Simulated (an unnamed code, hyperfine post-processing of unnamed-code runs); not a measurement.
# Reading the 17O spectrum of MgV2O5

Calculated values: DFT, PBEsol+U, plane-wave PAW, default files (PAW set soft_2), collinear spin, scalar-relativistic (unnamed code), contact and point-dipole shifts scaled to 340 K with Θ = 0 K (a pure Curie law); spin-only moments, above the ordering temperature.

```cif
data_structure
_symmetry_space_group_name_H-M 'P 1'
_symmetry_Int_Tables_number 1
_cell_length_a 5.4272
_cell_length_b 5.4272
_cell_length_c 11.2105
_cell_angle_alpha 90.000
_cell_angle_beta 90.000
_cell_angle_gamma 139.861
_cell_volume 212.86
loop_
_atom_site_label
_atom_site_type_symbol
_atom_site_fract_x
_atom_site_fract_y
_atom_site_fract_z
_atom_site_occupancy
V1 V 0.79618 0.20382 0.90215 1
V2 V 0.20382 0.79618 0.09785 1
V3 V 0.20382 0.79618 0.40215 1
V4 V 0.79618 0.20382 0.59785 1
Mg5 Mg 0.89401 0.10599 0.25000 1
Mg6 Mg 0.10599 0.89401 0.75000 1
O7 O 0.04772 0.95228 0.12931 1
O8 O 0.95228 0.04772 0.87069 1
O9 O 0.04772 0.95228 0.37069 1
O10 O 0.95228 0.04772 0.62931 1
O11 O 0.76560 0.23440 0.42405 1
O12 O 0.23440 0.76560 0.57595 1
O13 O 0.23440 0.76560 0.92405 1
O14 O 0.76560 0.23440 0.07595 1
O15 O 0.69455 0.30545 0.75000 1
O16 O 0.30545 0.69455 0.25000 1
```

17O MAS at 4.7 T (27.1 MHz), 20 kHz, 340 K; contact and dipolar shift alone, no orbital or quadrupolar part; lines under 1.5 % of the strongest are left out. Lines of the NMR spectrum (strongest = 100):

```
position (ppm)  intensity
       -3101.4        5.6
       -2379.4         10
       -2364.5        100
       -1868.4        2.5
       -1642.5         93
       -1627.5        6.1
       -1131.5         51
        -905.5        7.4
        -394.5        2.1
        -168.6        2.1
```

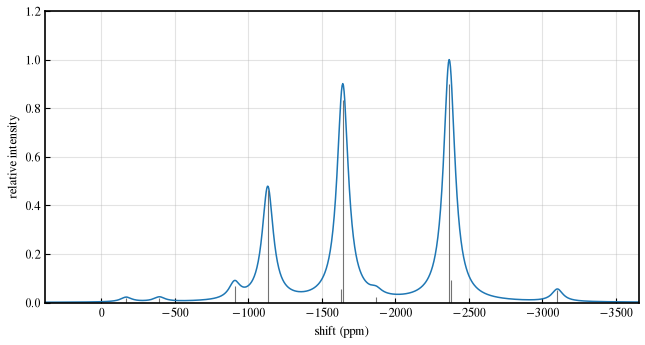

The NMR spectrum, broadened with Lorentzians of width 92 ppm; bars mark the lines.

**Question.** Which lines are isotropic ones rather than spinning sidebands, and which O atoms give them?

Sidebands are spaced by 737 ppm (the spinning rate over the resonance of 27.1 MHz). An isotropic line need not be the tallest: it is the area-weighted centre of its own family of sidebands, and the one that stays put when the rate is changed. Isotropic shifts: -1642 ppm for atom 7 and the 3 atoms equivalent to it (bonded to 1 V at 1.63 Å), reduced anisotropy 857 ppm; -2364 ppm for atom 11 and the 3 atoms equivalent to it (bonded to 3 V at 1.97 Å), reduced anisotropy -619 ppm; -1131 ppm for atom 15 and the 1 atom equivalent to it (bonded to 2 V at 2.00 Å), reduced anisotropy 573 ppm. The families' total areas stand as 2:2:1; where areas are equal the match rests on the calculation.

Run time: 32 s on 4 threads of Arm Neoverse V2, shared host (unnamed code, SCF and fields at the nuclei, PBEsol+U, spin-polarised, MgV2O5, 16 atoms, k-mesh 6×6×2, cutoff 420 eV).

[Logs are printed without paths, hosts, clocks, repeated set-up lines and the standing remarks that a program may print on its own settings, such as how far it seeks lower states.]

[Hosts, paths, dates, database ids (printed as entryN), source tags and the programs' standing remarks are cut or masked in the printed files.]
